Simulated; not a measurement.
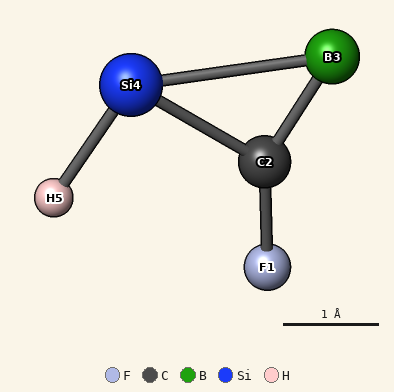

Fig. 1: The input geometry (ball-and-stick view, seen at a tilt; atoms are numbered from 1 in the order of the input).

**CHBFSi (charge −1): single-point calculation**

System: CHBFSi, charge −1, SMILES FC1=B[SiH-]1.
Method: RKS B3LYP-D4/def2-TZVPPD.

The geometry is a minimum found at another level. The geometry comes from this level: PBE0-D4/def2-TZVPD.

Input:
```yaml
crystal:
  periodic: [false, false, false]
  atoms:
    - {symbol: F, position_ang: [1.137979, -0.007976, 1.203670]}
    - {symbol: C, position_ang: [0.299410, -0.476513, 0.259950]}
    - {symbol: B, position_ang: [-0.235003, -1.605729, -0.442368]}
    - {symbol: Si, position_ang: [-0.877272, 0.416955, -0.877847]}
    - {symbol: H, position_ang: [-0.325103, 1.673263, -0.143395]}
basis:
  gaussian: {orbitals: "def2-TZVPPD.json"}
total_charge: -1
hamiltonian: {xc: {name: B3LYP}, dispersion: d4}
```

Launch command:
```bash
dft run in.yaml --threads 2 --pin off --events-out ev --progress --plain --max-ram 4352MiB
```

Log:
```
Functional definition: B3LYP
  name "B3LYP"
  cite "Stephens, Devlin, Chabalowski & Frisch, J. Phys. Chem. 98, 11623 (1994) doi:10.1021/j100096a001"
  cite "Becke, Phys. Rev. A 38, 3098 (1988) doi:10.1103/PhysRevA.38.3098"
  cite "Lee, Yang & Parr, Phys. Rev. B 37, 785 (1988) doi:10.1103/PhysRevB.37.785"
  cite "Vosko, Wilk & Nusair, Can. J. Phys. 58, 1200 (1980) doi:10.1139/p80-159"
  parameter a0 = 0.2
  parameter ax = 0.72
  parameter ac = 0.81
  exchange = (1 - a0 - ax)*slater_x + ax*b88_x + a0*exact_x
  correlation = (1 - ac)*vwn_rpa_c + ac*lyp_c
910 factors; their error is unknown
mean field evaluation 1: about -12316.3017 eV, gradient 5.8e1 eV
mean field evaluation 2: about -12292.8887 eV, gradient 1.1e2 eV
mean field evaluation 4: about -12322.3678 eV, gradient 1.6e1 eV
mean field evaluation 8: about -12323.2272 eV, gradient 1.4e-1 eV
mean field evaluation 16: about -12323.2454 eV, gradient 5.3e-5 eV
mean field -12323.24539406 eV, -452.8709152360 hartree, gradient 6.9e-5 eV, S^2 0.000000; 0 other end points of the search recorded, 0 dependent functions left out
reference -12323.24562588 eV, -452.8709237553 hartree; 18, 18 occupied and 161, 161 virtual orbitals, 910 factors
Total energy: -12323.47163320 eV, -452.8792293710 hartree
```

Summary:

| quantity | value |
| --- | --- |
| outcome | converged |
| total energy | −12323.4716 eV |
| mean-field energy | −12323.2456 eV |
| dispersion energy | −0.2260 eV |
| SCF solution under orbital rotations | stable |
| hardware | 2 threads of Intel Xeon @ 2.50GHz, 11 GiB of memory available, shared host |
| wall time | 3.5 s (CPU time 6.5 s) |
| peak memory | 0.36 GiB |
